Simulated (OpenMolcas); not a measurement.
## V⁴⁺: multiconfigurational calculation

System: V⁴⁺, among 8 point charges of −1.6 e at 2.08 Å, cube (Oh), whose field is part of the energies.
Method: state-averaged CASSCF, active space 1 electron in the shell 3d, basis ANO-RCC-VDZP, DKH2 scalar Hamiltonian, spin-orbit coupling by RASSI with atomic mean-field integrals (OpenMolcas).

**Input**
```
&GATEWAY
Coord
1

V 0.0 0.0 0.0
Basis=ANO-RCC-VDZP
Group=XYZ
NoMove
AngMom=0.0 0.0 0.0
AMFI
XField
4 Angstrom 0
1.200889 1.200889 1.200889 -1.600000
1.200889 1.200889 -1.200889 -1.600000
1.200889 -1.200889 1.200889 -1.600000
1.200889 -1.200889 -1.200889 -1.600000
&SEWARD
&RASSCF
FileOrb=start.orb
Symmetry=1
Spin=2
nActEl=1 0 0
Inactive=3 6
Ras2=5 0
CIRoot=5 5 1
SDav=5
CIMx=300
Iter=120 100
PrWF=0.3
OrbListing=Nothing
MaxOrb=0
>>> COPY $Project.JobIph JOB001
&RASSI
NrOfJobIphs=1 5
1 2 3 4 5
IphNames
JOB001
EJob
SpinOrbit
DIPRint=1.0
SOCoupling=1000.0
Subsets=2
Property=9
'ANGMOM' 1 'ANGMOM' 2 'ANGMOM' 3 'MLTPL  1' 1 'MLTPL  1' 2 'MLTPL  1' 3
'AMFI' 1 'AMFI' 2 'AMFI' 3
SOProperty=3
'ANGMOM' 1 'ANGMOM' 2 'ANGMOM' 3
```

The file start.orb holds starting orbitals from an earlier step. A driver script formed the levels outside the program, from RASSI's spin-orbit matrix and the active-space energies, averaged over the components of each term or state.

Hardware: 1 CPU thread, shared host.

Launched with:
```bash
OMP_NUM_THREADS=1 MOLCAS_MEM=1689 MOLCAS_PROJECT=a pymolcas a.inp > a.log  # once for each step of the input, in one work folder
```

**Log (extracts)**
```
--- SEWARD ---
Basis set label: V.ANO-RCC...5S4P2D1F.

      Electronic valence basis set:
      ------------------
      Associated Effective Charge  23.000000 au
      Associated Actual Charge     23.000000 au
      Nuclear Model: Point charge

      Shell  nPrim  nBasis  Cartesian Spherical Contaminant
         s      21       5        X
         p      15       4        X
         d      10       2                 X
         f       6       1                 X
                  Relativistic Douglas-Kroll-Hess integrals:
                    - DKH order of Hamiltonian: 2
                    - DKH order of Properties : 0
                  Atomic mean-field integrals
--- RASSCF ---
Wave function specifications:
      -----------------------------

      Number of closed shell electrons          18
      Number of electrons in active shells       1
      Max number of holes in RAS1 space          0
      Max nr of electrons in RAS3 space          0
      Number of inactive orbitals                9
      Number of active orbitals                  5
      Number of secondary orbitals              20
      Spin quantum number                      0.5
      State symmetry                             1
Orbital specifications:
      -----------------------

      Symmetry species                           1   2
                                                ag  au
      Frozen orbitals                            0   0
      Inactive orbitals                          3   6
      Active orbitals                            5   0
      RAS1 orbitals                              0   0
      RAS2 orbitals                              5   0
      RAS3 orbitals                              0   0
      Secondary orbitals                         7  13
      Deleted orbitals                           0   0
      Number of basis functions                 15  19
      Number of CSFs                             5
      Number of root(s) required                 5
      Iter CI   SX   CI       RASSCF       Energy    max ROT     max BLB   max BLB  Level Ln srch  Step   QN
          iter iter root      energy       change     param      element    value   shift minimum  type update
 Nr of preliminary CI iterations:   1
        1   1    6    0  -957.44078960    0.00E+00  -2.61E-01*   6  12 2 -5.28E-01*  0.50   0.00    SX    NO
        2   1    5    0  -957.70831059   -2.68E-01* -4.71E-02    3  12 2 -4.60E-02*  0.61   0.00    SX    NO
        3   1    4    0  -957.71339848   -5.09E-03* -9.98E-03    4  10 2  1.17E-02*  0.63   0.00    SX    NO
        4   1    4    0  -957.71365107   -2.53E-04* -2.42E-03    6  12 2  3.13E-03*  0.63   0.00    SX    NO
        5   1    4    0  -957.71366559   -1.45E-05* -7.79E-04    6  12 2  7.72E-04*  0.63   1.32    QN   YES
        6   1    3    0  -957.71366648   -8.92E-07* -5.45E-06    4   7 2  8.93E-06   0.63   1.00    QN   YES
        7   1    3    0  -957.71366648   -1.00E-10   1.64E-06    5   8 2  2.10E-06   0.63   1.26    QN   YES
      Convergence after  7 iterations
        8   1    3    0  -957.71366648   -5.23E-12   1.64E-06    4   7 2  1.18E-07   0.63   1.26    QN   YES
      Natural orbitals and occupation numbers for root  1
      sym 1:  -0.000000   0.000000   1.000000   0.000000  -0.000000
      Natural orbitals and occupation numbers for root  2
      sym 1:   0.000000  -0.000000  -0.000000   0.000000   1.000000
      Natural orbitals and occupation numbers for root  3
      sym 1:   0.000000   1.000000  -0.000000   0.000000   0.000000
::    RASSCF root number  1 Total energy:   -957.72016274
::    RASSCF root number  2 Total energy:   -957.72016274
::    RASSCF root number  3 Total energy:   -957.70933565
::    RASSCF root number  4 Total energy:   -957.70933565
::    RASSCF root number  5 Total energy:   -957.70933565
--- RASSI ---
SPIN-FREE ENERGIES:
  (Shifted by EMIN (a.u.) =       -957.7201627378)

 SF State       Relative EMIN(au)   Rel lowest level(eV)    D:o, cm**(-1)      L_eff

     1             0.0000000000        0.0000000000              0.0000         2.0
     2             0.0000000000        0.0000000000              0.0000         2.0
     3             0.0108270925        0.2946201966           2376.2721         2.0
     4             0.0108270925        0.2946201966           2376.2721         2.0
     5             0.0108270925        0.2946201966           2376.2721         2.0
     Dipole printing threshold changed to   1.00000000E+00
Eigenvalues of complex Hamiltonian:
   -----------------------------------
  (Shifted by EMIN (a.u.) =       -957.7201627378)

 SO State       Relative EMIN(au)   Rel lowest level(eV)    D:o, cm**(-1)     J-value

     1            -0.0001694554        0.0000000000              0.0000         1.4
     2            -0.0001694554        0.0000000000              0.0000         1.8
     3            -0.0001694554        0.0000000000              0.0000         1.2
     4            -0.0001694554        0.0000000000              0.0000         1.9
     5             0.0104491537        0.2889470738           2330.5153         1.4
     6             0.0104491537        0.2889470738           2330.5153         1.4
     7             0.0104491537        0.2889470738           2330.5153         1.8
     8             0.0104491537        0.2889470738           2330.5153         1.8
     9             0.0119218809        0.3290220231           2653.7416         2.0
    10             0.0119218809        0.3290220231           2653.7416         2.0
Weights of the five most important spin-orbit-free states for each spin-orbit state.

 SO State  Total energy (au)           Spin-free states, spin, and weights
 -------------------------------------------------------------------------------------------------------
    1        -0.000169       2 0.5  0.9165    1 0.5  0.0675    5 0.5  0.0099    3 0.5  0.0054    4 0.5  0.0007
    2        -0.000169       1 0.5  0.7693    2 0.5  0.2147    4 0.5  0.0085    3 0.5  0.0073    5 0.5  0.0001
    3        -0.000169       1 0.5  0.5506    2 0.5  0.4335    3 0.5  0.0068    4 0.5  0.0054    5 0.5  0.0037
    4        -0.000169       1 0.5  0.5807    2 0.5  0.4034    5 0.5  0.0076    4 0.5  0.0067    3 0.5  0.0017
    5         0.010449       5 0.5  0.6544    3 0.5  0.1929    4 0.5  0.1368    2 0.5  0.0125    1 0.5  0.0034
    6         0.010449       5 0.5  0.6544    3 0.5  0.1685    4 0.5  0.1612    2 0.5  0.0118    1 0.5  0.0041
    7         0.010449       4 0.5  0.4922    3 0.5  0.4918    1 0.5  0.0119    2 0.5  0.0041    5 0.5  0.0000
    8         0.010449       4 0.5  0.5218    3 0.5  0.4589    1 0.5  0.0125    2 0.5  0.0035    5 0.5  0.0033
    9         0.011922       4 0.5  0.3333    5 0.5  0.3333    3 0.5  0.3333    1 0.5  0.0000    2 0.5  0.0000
   10         0.011922       4 0.5  0.3333    3 0.5  0.3333    5 0.5  0.3333    1 0.5  0.0000    2 0.5  0.0000
 -------------------------------------------------------------------------------------------------------
```

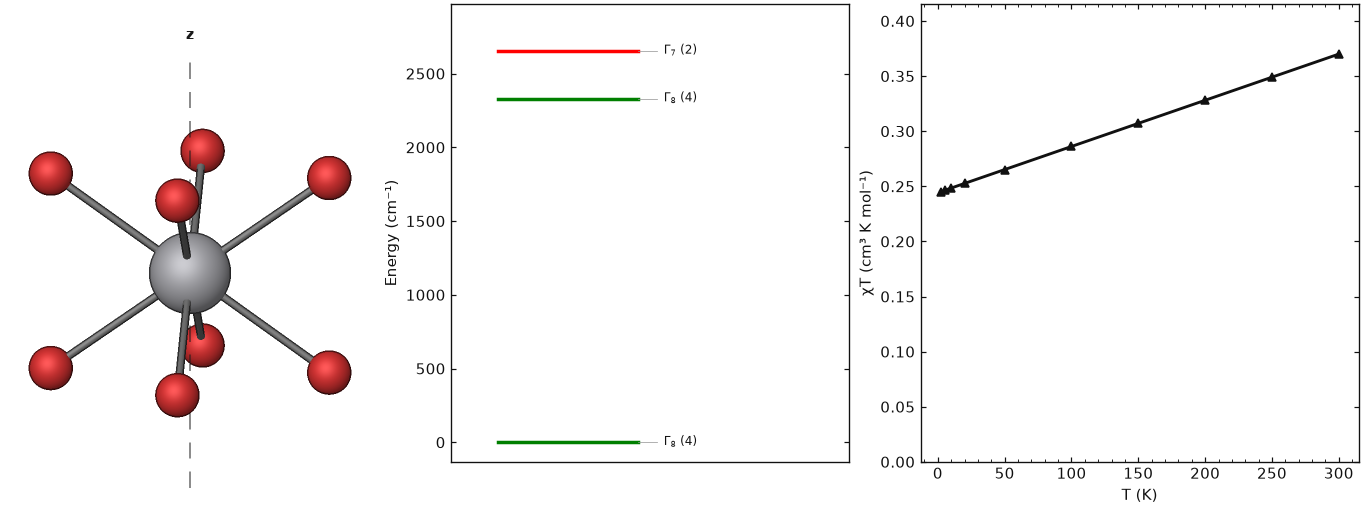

**Figure 1.** V⁴⁺ (3d) among 8 point charges of −1.6 e at 2.08 Å, arranged as: cube (Oh), with its levels and susceptibility. Labels give the representation in O, Td, D4 or D3 as the site allows (double group for half-integer spin) where it could be assigned and, in brackets, the degeneracy; spin-free states, where drawn, share the zero of the spin-orbit levels. Powder susceptibility by Van Vleck's formula. The ground level is Γ₈, 4-fold degenerate, 100 % from states of spin multiplicity 2. The next level lies at 2,330 cm⁻¹ (Γ₈). χT is 0.245 cm³ K mol⁻¹ at 2 K and 0.370 at 300 K, an effective moment of 1.72 μB.

**Key numbers**

- outcome: converged
- energy of the lowest spin-free term: −957.72016 hartree
- energy of the lowest spin-orbit level: −957.72033 hartree
- largest spread among components of a term: 0.0 cm⁻¹
- wall time: 1.3 s

**Remarks**

Limits: orbital doublet at a regular site, Jahn-Teller distortion not allowed for; point charges lack covalency, field too small at true ligand charges.
